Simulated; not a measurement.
# Which axis? Three views of EuCoGe₃

EuCoGe₃ (space group I4mm, No. 107); a = 4.243 Å and c = 9.765 Å. The picture shows the structure after relaxing cell and atoms with PBEsol.

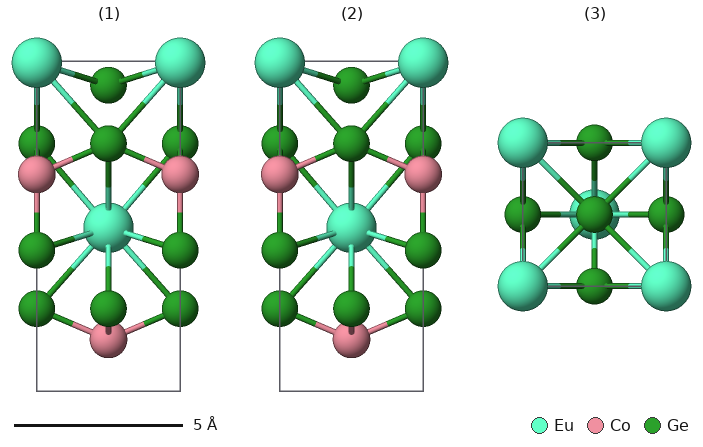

**Which panel looks down c?** Panel (3). Down c the outline of a tetragonal cell is a square, 4.24 Å on a side. The other two show rectangles of 4.24 by 9.76 Å.

Atoms that lie behind one another merge in such a view: the 23 balls drawn show at 15 places down a, 15 places down b and 9 places down c.

The run (cell relaxation, PBEsol, spin-polarised, EuCoGe3, 5 atoms, k-mesh 8×8×8, cutoff 420 eV) took 2.3 min on 4 threads of Arm Neoverse V2, shared host.
